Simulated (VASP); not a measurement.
# Band structure of YSn₃

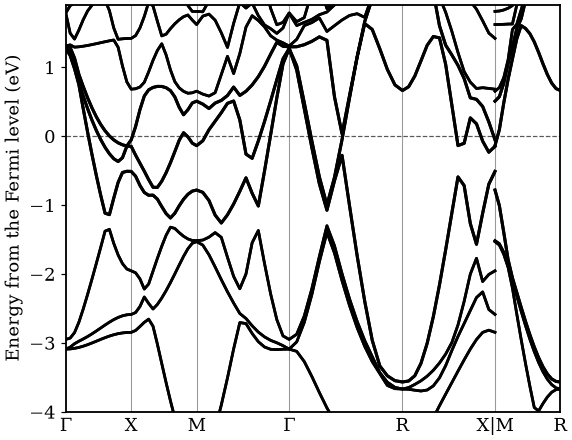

YSn₃, cubic, space group Pm3̄m (No. 221), a = 4.700 Å. The plot shows bands computed with PBEsol and spin–orbit coupling in VASP (6 × 6 × 6 k-points). Zero is the Fermi level.

Three bands cross the Fermi level on these lines, each for both spins, so there is no gap. The lowest of them runs from −3.57 eV at R to 1.27 eV at Γ. Another, higher up, runs from −1.00 eV between Γ and R (about 33 % of the way from Γ) to 1.63 eV between R and Γ (about 33 % of the way from R). The run says nothing on whether this crystal structure is the stable one.

Cost of the run (VASP, SCF and bands, PBEsol, spin-orbit, YSn3, 4 atoms, k-mesh 6×6×6, cutoff 400 eV): 4.3 min of wall time on 4 MPI ranks of Intel Xeon Platinum 8375C at 2.90GHz (Ice Lake), shared host.
